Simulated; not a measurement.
# Direct or indirect: MgCl2 sheet (P-3m1)

```xyz
3
Lattice="3.6720 0.0868 0.0000 1.7584 3.2248 0.0000 0.0000 0.0000 17.7500" Properties=species:S:1:pos:R:3 pbc="T T T"
Cl    0.0718    0.0438   10.2480
Cl    1.8818    1.1476    7.5020
Mg    3.6920    2.2515    8.8750
```

Method: PBE, independent particles, without spin-orbit coupling, line width 0.15 eV (Gaussian). The band structure gives a fundamental gap of 5.98 eV. The spectrum of vertical transitions near the edge:

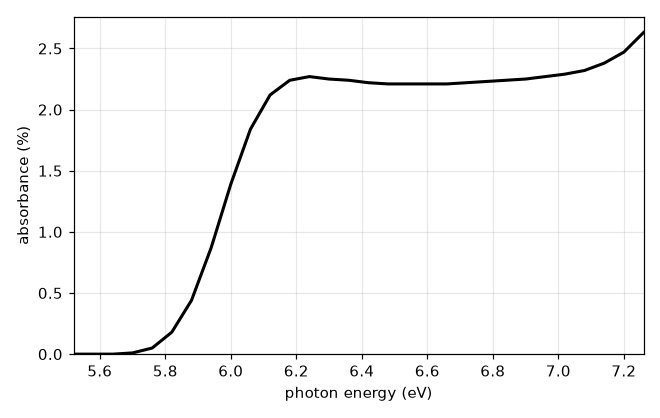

(1) Is the gap direct or indirect, and about where do vertical transitions set in?

Results:

(1) Direct: the band path has its least direct gap at the fundamental one, 5.98 eV, and the curves rise from there. Lines are broadened by 0.15 eV, which spreads the edge.

Note: cells built here by substitution need not match a known phase.

Wall times of the underlying runs (PBE, MgCl2, 3 atoms, k-mesh 8×8×1, cutoff 420 eV), all on 4 threads of AMD EPYC 9R45 (Zen 5), shared host:

| run | dense mesh | wall time |
| --- | --- | --- |
| cell relaxation | – | 3.1 s |
| SCF and bands | – | 0.87 s |
| SCF and optical response | 16×16×1 | 8.2 s |

[Logs are printed without paths, hosts, clocks, repeated set-up lines and the standing remarks that a program may print on its own settings, such as how far it seeks lower states.]
